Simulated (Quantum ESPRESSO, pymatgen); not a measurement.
**How much do settings move the PBEsol cell of HfMo2?**

A determination of HfMo2 (Metallofizika (Akad. Nauk Ukraiskoi SSR, Inst. Metallofiziki) 46 84 1973; from the Crystallography Open Database) has the symmetry Fd-3m by its coordinates and, in the standard setting, a = 7.5500 Å; the temperature isn't stated. Of 3 other database entries left by a screen for date, conditions and known doubts (one for each paper, copies merged, outliers from papers on other subjects dropped), 2 agree within 0.3 % on the edges; their volumes differ by -0.2 to +1.1 %. The edges are given to two decimals, so volume errors under about 0.2 % aren't resolved. The calculations give a static lattice, without the thermal and zero-point expansion that the measured cell holds, so a cell somewhat smaller than measured can be the better one. Before PBEsol is judged against this, how far do numerical settings move its result?

Method: plane-wave DFT, scalar-relativistic, without spin-orbit coupling; levels PBEsol, program as each step says, in Quantum ESPRESSO 7.5.

## Step 1: The structure

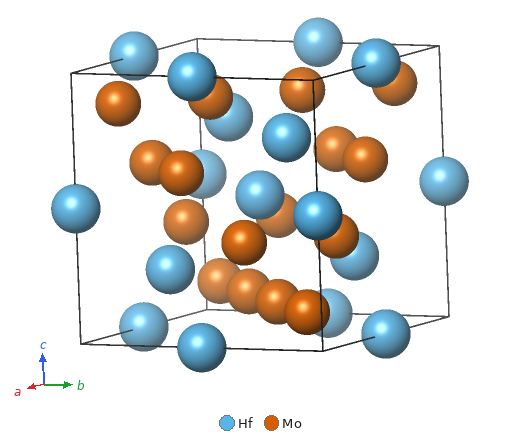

The cell as given, slightly off an axis (hafnium blue, molybdenum orange). This picture shows the conventional cell, with its axes. Some periodic images of atoms are drawn too.

## Step 2: PBEsol, the base run (Quantum ESPRESSO, GBRV 1.5 ultrasoft)

PBEsol is the base level; it sets the cell against which the other runs are read. The cutoff is 544 eV.

File pw.in:

```
&control
  calculation = 'vc-relax'
  pseudo_dir = './'
  outdir = './tmp'
  disk_io = 'none'
  tstress = .true.
  tprnfor = .true.
  forc_conv_thr = 3.89e-04
  etot_conv_thr = 1.0e-4
  nstep = 60
/
&system
  ibrav = 0
  nat = 6
  ntyp = 2
  ecutwfc = 40
  ecutrho = 240
  occupations = 'smearing'
  smearing = 'fd'
  degauss = 0.00367
/
&electrons
  conv_thr = 3.0e-08
  mixing_beta = 0.4
  electron_maxstep = 120
/
&ions
/
&cell
  press_conv_thr = 0.15
/
ATOMIC_SPECIES
  Hf 178.490 hf_pbesol_v1.uspp.F.UPF
  Mo 95.950 mo_pbesol_v1.uspp.F.UPF
CELL_PARAMETERS angstrom
  0.00000000 3.77500000 3.77500000
  3.77500000 0.00000000 3.77500000
  3.77500000 3.77500000 0.00000000
ATOMIC_POSITIONS crystal
  Hf 0.00000000 0.00000000 0.00000000
  Hf 0.25000000 0.25000000 0.25000000
  Mo 0.62500000 0.62500000 0.62500000
  Mo 0.12500000 0.62500000 0.62500000
  Mo 0.62500000 0.62500000 0.12500000
  Mo 0.62500000 0.12500000 0.62500000
K_POINTS automatic
  8 8 8 0 0 0
```

Command:

```console
OMP_NUM_THREADS=1 mpirun -n 4 pw.x -nk 4 -in pw.in > pw.x.log
```

Log:

```text
Program PWSCF v.7.5 starts

     This program is part of the open-source Quantum ESPRESSO suite
     for quantum simulation of materials; please cite
         "P. Giannozzi et al., J. Phys.:Condens. Matter 21 395502 (2009);
         "P. Giannozzi et al., J. Phys.:Condens. Matter 29 465901 (2017);
         "P. Giannozzi et al., J. Chem. Phys. 152 154105 (2020);
          URL
     in publications or presentations arising from this work. More details at

     Parallel version (MPI & OpenMP), running on       4 processor cores
     Number of MPI processes:                 4
     Threads/MPI process:                     1

     MPI processes distributed on     1 nodes
     53930 MiB available memory on the printing compute node when the environment starts

     Current dimensions of program PWSCF are:
     Max number of different atomic species (ntypx) = 10
     Max number of k-points (npk) =  40000
     Max angular momentum in pseudopotentials (lmaxx) =  4
     Message from routine setup:
     using ibrav=0 with symmetry is DISCOURAGED, use correct ibrav instead

     K-points division:     npool     =       4
     Subspace diagonalization in iterative solution of the eigenvalue problem:
     a serial algorithm will be used

     G-vector sticks info
     --------------------
     sticks:   dense  smooth     PW     G-vecs:    dense   smooth      PW
     Sum        1675    1135    337                45671    24933    4015

     Using Slab Decomposition

     bravais-lattice index     =            0
     lattice parameter (alat)  =      10.0886  a.u.
     unit-cell volume          =     726.0683 (a.u.)^3
     number of atoms/cell      =            6
     number of atomic types    =            2
     number of electrons       =        80.00
     number of Kohn-Sham states=           48
     kinetic-energy cutoff     =      40.0000  Ry
     charge density cutoff     =     240.0000  Ry
     scf convergence threshold =      3.0E-08
     mixing beta               =       0.4000
     number of iterations used =            8  plain     mixing
     energy convergence thresh.=      1.0E-04
     force convergence thresh. =      3.9E-04
     press convergence thresh. =      1.5E-01
     Exchange-correlation= SLA  PW   PSX  PSC
                           (   1   4  10   8   0   0   0)
     nstep                     =           60

     celldm(1)=  10.088598  celldm(2)=   0.000000  celldm(3)=   0.000000
     celldm(4)=   0.000000  celldm(5)=   0.000000  celldm(6)=   0.000000

     crystal axes: (cart. coord. in units of alat)
               a(1) = (   0.000000   0.707107   0.707107 )
               a(2) = (   0.707107   0.000000   0.707107 )
               a(3) = (   0.707107   0.707107   0.000000 )

     reciprocal axes: (cart. coord. in units 2 pi/alat)
               b(1) = ( -0.707107  0.707107  0.707107 )
               b(2) = (  0.707107 -0.707107  0.707107 )
               b(3) = (  0.707107  0.707107 -0.707107 )

     PseudoPot. # 1 for Hf read from file:
     ./hf_pbesol_v1.uspp.F.UPF
     Pseudo is Ultrasoft + core correction, Zval = 12.0
     Generated by new atomic code, or converted to UPF format
     Using radial grid of  921 points,  8 beta functions with:
                l(1) =   0
                l(2) =   0
                l(3) =   0
                l(4) =   1
                l(5) =   1
                l(6) =   2
                l(7) =   2
                l(8) =   3
     Q(r) pseudized with  6 coefficients,  rinner =    1.200   1.200   1.200
                                                       1.200   1.200   1.200
                                                       1.200

     PseudoPot. # 2 for Mo read from file:
     ./mo_pbesol_v1.uspp.F.UPF
     Pseudo is Ultrasoft + core correction, Zval = 14.0
     Generated by new atomic code, or converted to UPF format
     Using radial grid of  889 points,  6 beta functions with:
                l(1) =   0
                l(2) =   0
[...]
Q(r) pseudized with  6 coefficients,  rinner =    1.000   1.000   1.000
                                                       1.000   1.000

     atomic species   valence    mass     pseudopotential
     Hf               12.00   178.49000     Hf( 1.00)
     Mo               14.00    95.95000     Mo( 1.00)

     48 Sym. Ops., with inversion, found (24 have fractional translation)

   Cartesian axes

     site n.     atom                  positions (alat units)
         1        Hf     tau(   1) = (   0.0000000   0.0000000   0.0000000  )
         2        Hf     tau(   2) = (   0.3535534   0.3535534   0.3535534  )
         3        Mo     tau(   3) = (   0.8838835   0.8838835   0.8838835  )
         4        Mo     tau(   4) = (   0.8838835   0.5303301   0.5303301  )
         5        Mo     tau(   5) = (   0.5303301   0.5303301   0.8838835  )
         6        Mo     tau(   6) = (   0.5303301   0.8838835   0.5303301  )

     number of k points=    29  Fermi-Dirac smearing, width (Ry)=  0.0037
     [... k-point list left out ...]

     Dense  grid:    45671 G-vectors     FFT dimensions: (  60,  60,  60)

     Smooth grid:    24933 G-vectors     FFT dimensions: (  48,  48,  48)

     Estimated max dynamical RAM per process >     144.13 MB

[...]
b(3) = (  0.713179  0.713179 -0.713179 )

     PseudoPot. # 1 for Hf read from file:
     ./hf_pbesol_v1.uspp.F.UPF
     Pseudo is Ultrasoft + core correction, Zval = 12.0
     Generated by new atomic code, or converted to UPF format
     Using radial grid of  921 points,  8 beta functions with:
[...]
Q(r) pseudized with  6 coefficients,  rinner =    1.200   1.200   1.200
                                                       1.200   1.200   1.200
                                                       1.200

     PseudoPot. # 2 for Mo read from file:
     ./mo_pbesol_v1.uspp.F.UPF
     Pseudo is Ultrasoft + core correction, Zval = 14.0
     Generated by new atomic code, or converted to UPF format
     Using radial grid of  889 points,  6 beta functions with:
[...]
l(2) =   0
                l(3) =   1
                l(4) =   1
                l(5) =   2
                l(6) =   2
     Q(r) pseudized with  6 coefficients,  rinner =    1.000   1.000   1.000
                                                       1.000   1.000

     atomic species   valence    mass     pseudopotential
     Hf               12.00   178.49000     Hf( 1.00)
     Mo               14.00    95.95000     Mo( 1.00)

     48 Sym. Ops., with inversion, found (24 have fractional translation)

   Cartesian axes

     site n.     atom                  positions (alat units)
         1        Hf     tau(   1) = (   0.0000000  -0.0000000   0.0000000  )
         2        Hf     tau(   2) = (   0.3505432   0.3505432   0.3505432  )
         3        Mo     tau(   3) = (   0.8763579   0.8763579   0.8763579  )
         4        Mo     tau(   4) = (   0.8763579   0.5258148   0.5258148  )
         5        Mo     tau(   5) = (   0.5258148   0.5258148   0.8763579  )
         6        Mo     tau(   6) = (   0.5258148   0.8763579   0.5258148  )

     number of k points=    29  Fermi-Dirac smearing, width (Ry)=  0.0037
     [... k-point list left out ...]

     Dense  grid:    44399 G-vectors     FFT dimensions: (  60,  60,  60)

     Smooth grid:    24213 G-vectors     FFT dimensions: (  48,  48,  48)

     Estimated max dynamical RAM per process >     141.62 MB

     Estimated total dynamical RAM >     533.98 MB

     Check: negative core charge=   -0.000012

     Initial potential from superposition of free atoms

     starting charge      75.9961, renormalised to      80.0000

[...]
Starting wfcs are   78 randomized atomic wfcs

[...]
per-process dynamical memory:    92.0 Mb

     Self-consistent Calculation

[...]
total energy              =    -874.50042145 Ry
[...]
iteration # 10     ecut=    40.00 Ry     beta= 0.40
     Davidson diagonalization with overlap
     ethr =  1.13E-07,  avg # of iterations =  2.0

[...]
total cpu time spent up to now is      225.9 secs

     total energy              =    -874.50042748 Ry
     estimated scf accuracy    <       0.00000960 Ry

     iteration # 11     ecut=    40.00 Ry     beta= 0.40
     Davidson diagonalization with overlap
     ethr =  1.20E-08,  avg # of iterations =  3.8

[...]
total cpu time spent up to now is      229.2 secs

     total energy              =    -874.50042817 Ry
     estimated scf accuracy    <       0.00000194 Ry

     iteration # 12     ecut=    40.00 Ry     beta= 0.40
     Davidson diagonalization with overlap
     ethr =  2.42E-09,  avg # of iterations =  3.7

     negative rho (up, down):  2.211E-01 0.000E+00

     total cpu time spent up to now is      232.6 secs

     total energy              =    -874.50042852 Ry
     estimated scf accuracy    <       0.00000001 Ry

     iteration # 13     ecut=    40.00 Ry     beta= 0.40
     Davidson diagonalization with overlap
     ethr =  1.85E-11,  avg # of iterations =  5.7

     negative rho (up, down):  2.211E-01 0.000E+00

     total cpu time spent up to now is      236.9 secs

     total energy              =    -874.50042855 Ry
     estimated scf accuracy    <       0.00000001 Ry

     iteration # 14     ecut=    40.00 Ry     beta= 0.40
     Davidson diagonalization with overlap
     ethr =  1.31E-11,  avg # of iterations =  2.7

     negative rho (up, down):  2.210E-01 0.000E+00

     total cpu time spent up to now is      240.0 secs

     End of self-consistent calculation
     [... eigenvalues left out ...]
     the Fermi energy is    18.5406 ev

!    total energy              =    -874.50042855 Ry
     estimated scf accuracy    <          1.9E-11 Ry
     smearing contrib. (-TS)   =      -0.00116270 Ry
     internal energy E=F+TS    =    -874.49926585 Ry

     The total energy is F=E-TS. E is the sum of the following terms:
     one-electron contribution =    -140.59462225 Ry
     hartree contribution      =     112.75167096 Ry
     xc contribution           =    -227.57680735 Ry
     ewald contribution        =    -619.07950720 Ry

     convergence has been achieved in  14 iterations

     negative rho (up, down):  2.210E-01 0.000E+00

     Forces acting on atoms (cartesian axes, Ry/au):

[...]
atom    2 type  1   force =     0.00000000    0.00000000   -0.00000000
     atom    3 type  2   force =    -0.00000000   -0.00000000    0.00000000
     atom    4 type  2   force =    -0.00000000   -0.00000000   -0.00000000
     atom    5 type  2   force =    -0.00000000    0.00000000   -0.00000000
     atom    6 type  2   force =    -0.00000000   -0.00000000    0.00000000

     Total force =     0.000000     Total SCF correction =     0.000000

     Computing stress (Cartesian axis) and pressure

     negative rho (up, down):  2.210E-01 0.000E+00
          total   stress  (Ry/bohr**3)                   (kbar)     P=        0.17
   0.00000118  -0.00000000  -0.00000000            0.17       -0.00       -0.00
  -0.00000000   0.00000118  -0.00000000           -0.00        0.17       -0.00
  -0.00000000  -0.00000000   0.00000118           -0.00       -0.00        0.17

     Message from routine punch:
     Nothing written, as per user request (disk_io='none')

     [... timings left out ...]
=------------------------------------------------------------------------------=
   JOB DONE.
=------------------------------------------------------------------------------=
```

Run time: 4 min. Hardware: 4 MPI ranks of Arm Neoverse V1, shared host; peak memory 0.8 GiB; 16 min of CPU time.

The steps of the relaxation:

```csv
step,energy less that of the first step (eV),largest force (eV/Å),volume (Å³)
1,0.0000,0.0000,107.59
2,-0.0450,0.0000,104.78
3,-0.0451,0.0000,104.85
4,-0.0451,0.0000,104.88
5,-0.0451,0.0000,104.87
6,-0.0393,0.0000,104.87
```

```csv
"conventional cell, symmetrised",before,after,change
a (Å),7.550,7.486,-0.9 %
b (Å),7.550,7.486,-0.9 %
c (Å),7.550,7.486,-0.9 %
volume (Å³/atom),17.93,17.48,-2.5 %
```

Final coordinates:

```cif
data_structure
_symmetry_space_group_name_H-M 'P 1'
_symmetry_Int_Tables_number 1
_cell_length_a 5.2932
_cell_length_b 5.2932
_cell_length_c 5.2932
_cell_angle_alpha 60.000
_cell_angle_beta 60.000
_cell_angle_gamma 60.000
_cell_volume 104.87
loop_
_atom_site_label
_atom_site_type_symbol
_atom_site_fract_x
_atom_site_fract_y
_atom_site_fract_z
_atom_site_occupancy
Hf1 Hf 0.00000 0.00000 0.00000 1
Hf2 Hf 0.25000 0.25000 0.25000 1
Mo3 Mo 0.62500 0.62500 0.62500 1
Mo4 Mo 0.12500 0.62500 0.62500 1
Mo5 Mo 0.62500 0.62500 0.12500 1
Mo6 Mo 0.62500 0.12500 0.62500 1
```

Quantum ESPRESSO ends a cell relaxation with one calculation on a basis chosen anew, whose energy isn't comparable with those of the walk. The program keeps the symmetry of the start, so no distortion to lower symmetry was tested.

Conventional cell: a = 7.4857 Å (-0.85 %); volume 17.478 Å³ an atom.

PBEsol: volume error -2.5 %.

## Step 3: PBEsol, cutoff 735 eV

This run takes the base input with another plane-wave cutoff, for wavefunctions and density alike. Stress converges more slowly with the basis than energy does, so cells feel a low cutoff first.

Changes to pw.in since step 2:

```diff
@@ -15,4 +15,4 @@
   ntyp = 2
-  ecutwfc = 40
-  ecutrho = 240
+  ecutwfc = 54
+  ecutrho = 324
   occupations = 'smearing'
```

Log:

```text
[banner, memory and clock lines left out]
Program PWSCF v.7.5 starts

          URL

     Message from routine setup:
     using ibrav=0 with symmetry is DISCOURAGED, use correct ibrav instead

     G-vector sticks info

     bravais-lattice index     =            0
     lattice parameter (alat)  =      10.0886  a.u.
     unit-cell volume          =     726.0683 (a.u.)^3
     number of atoms/cell      =            6
[...]
Computing stress (Cartesian axis) and pressure

     negative rho (up, down):  2.227E-01 0.000E+00
          total   stress  (Ry/bohr**3)                   (kbar)     P=       -0.24
[...]
-0.00000000  -0.00000160   0.00000000           -0.00       -0.24        0.00
  -0.00000000   0.00000000  -0.00000160           -0.00        0.00       -0.24

     Message from routine punch:
     Nothing written, as per user request (disk_io='none')

     [... timings left out ...]
[key lines of the parts left out:]
!    total energy              =    -874.50724514 Ry
the Fermi energy is    18.5043 ev
convergence has been achieved in  14 iterations
```

Wall time 4.9 min (4 MPI ranks); peak memory 0.91 GiB; 20 min of CPU time.

Conventional cell: a = 7.4898 Å (-0.80 %); volume 17.506 Å³ an atom.

PBEsol, cutoff 735 eV: volume error -2.4 %, against -2.5 % for PBEsol; the edges move by 0.05 % at most.

## Step 4: PBEsol, k-mesh 6×6×6

This run takes the base input with another k-mesh, to see whether the cell has converged in Brillouin-zone sampling.

Changes to pw.in since step 3:

```diff
@@ -15,4 +15,4 @@
   ntyp = 2
-  ecutwfc = 54
-  ecutrho = 324
+  ecutwfc = 40
+  ecutrho = 240
   occupations = 'smearing'
@@ -46,2 +46,2 @@
 K_POINTS automatic
-  8 8 8 0 0 0
+  6 6 6 0 0 0
```

Log:

```text
[banner, memory and clock lines left out]
Program PWSCF v.7.5 starts

          URL

     Message from routine setup:
     using ibrav=0 with symmetry is DISCOURAGED, use correct ibrav instead

     G-vector sticks info

     bravais-lattice index     =            0
     lattice parameter (alat)  =      10.0886  a.u.
     unit-cell volume          =     726.0683 (a.u.)^3
     number of atoms/cell      =            6
[...]
Computing stress (Cartesian axis) and pressure

     negative rho (up, down):  2.210E-01 0.000E+00
          total   stress  (Ry/bohr**3)                   (kbar)     P=        0.11
[...]
0.00000000   0.00000075  -0.00000000            0.00        0.11       -0.00
  -0.00000000  -0.00000000   0.00000075           -0.00       -0.00        0.11

     Message from routine punch:
     Nothing written, as per user request (disk_io='none')

     [... timings left out ...]
[key lines of the parts left out:]
!    total energy              =    -874.50000285 Ry
the Fermi energy is    18.5293 ev
convergence has been achieved in  16 iterations
```

The job ended after 2.2 min (4 MPI ranks; peak memory 0.76 GiB).

Conventional cell: a = 7.4854 Å (-0.86 %); volume 17.476 Å³ an atom.

PBEsol, k-mesh 6×6×6: volume error -2.5 %, against -2.5 % for PBEsol; the edges move by 0.00 % at most.

## Step 5: PBEsol, cutoff 408 eV

This run takes the base input with another plane-wave cutoff, for wavefunctions and density alike. Stress converges more slowly with the basis than energy does, so cells feel a low cutoff first.

Changes to pw.in since step 4:

```diff
@@ -15,4 +15,4 @@
   ntyp = 2
-  ecutwfc = 40
-  ecutrho = 240
+  ecutwfc = 30
+  ecutrho = 180
   occupations = 'smearing'
@@ -46,2 +46,2 @@
 K_POINTS automatic
-  6 6 6 0 0 0
+  8 8 8 0 0 0
```

Log:

```text
[banner, memory and clock lines left out]
Program PWSCF v.7.5 starts

          URL

     Message from routine setup:
     using ibrav=0 with symmetry is DISCOURAGED, use correct ibrav instead

     G-vector sticks info

     bravais-lattice index     =            0
     lattice parameter (alat)  =      10.0886  a.u.
     unit-cell volume          =     726.0683 (a.u.)^3
     number of atoms/cell      =            6
[...]
Computing stress (Cartesian axis) and pressure

     negative rho (up, down):  2.256E-01 0.000E+00
          total   stress  (Ry/bohr**3)                   (kbar)     P=       -2.12
[...]
0.00000000  -0.00001439   0.00000000            0.00       -2.12        0.00
   0.00000000   0.00000000  -0.00001439            0.00        0.00       -2.12

     Message from routine punch:
     Nothing written, as per user request (disk_io='none')

     [... timings left out ...]
[key lines of the parts left out:]
!    total energy              =    -874.48360474 Ry
the Fermi energy is    18.6601 ev
convergence has been achieved in  14 iterations
```

Wall time 2.1 min (4 MPI ranks); peak memory 0.59 GiB.

Conventional cell: a = 7.4724 Å (-1.03 %); volume 17.385 Å³ an atom.

PBEsol, cutoff 408 eV: volume error -3.1 %, against -2.5 % for PBEsol; the edges move by 0.18 % at most.

(Continued in part 2 of 2.)

[Logs are printed without paths, hosts, clocks, repeated set-up lines and the standing remarks that a program may print on its own settings, such as how far it seeks lower states.]

[Hosts, paths, dates, database ids (printed as entryN), source tags and the programs' standing remarks are cut or masked in the printed files.]

[Quantum ESPRESSO's closing line is left out.]
